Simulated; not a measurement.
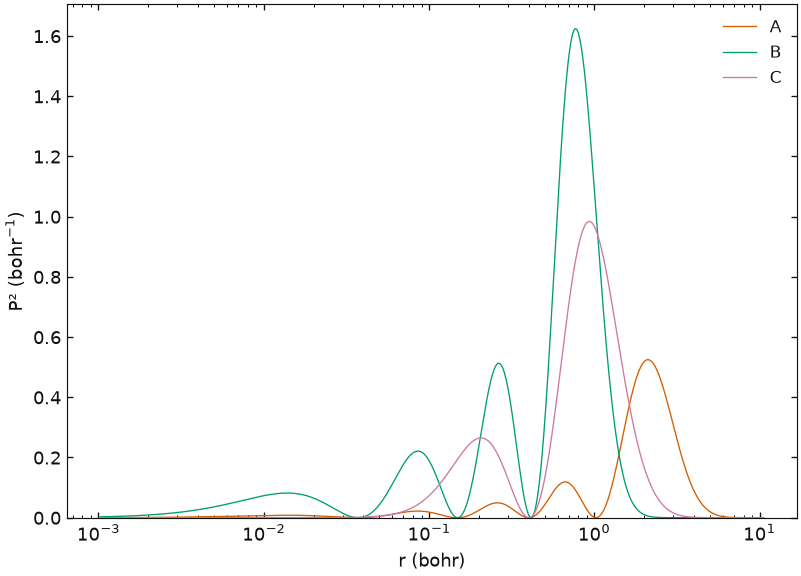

In⁺ (Z = 49, 48 electrons) in the configuration [Kr] 4d10 5s2. Method: scalar-relativistic Kohn-Sham, PBEsol, spin-polarised, spherical densities, finite nucleus; computed with the in-house radial solver.

The plot shows the radial probability densities P² of 5s, 4d and 4s.

Which curve belongs to which orbital?

Answer. A is 5s; B is 4s; C is 4d. 4s: outer maximum at 0.769 bohr, ⟨r⟩ = 0.848 bohr, 3 nodes, eigenvalue −127.0 eV; 4d: outer maximum at 0.932 bohr, ⟨r⟩ = 1.18 bohr, 1 node, eigenvalue −26.1 eV; 5s: outer maximum at 2.11 bohr, ⟨r⟩ = 2.47 bohr, 4 nodes, eigenvalue −15.0 eV.

Timing: the run behind this took 0.29 s on one thread (processor not recorded).
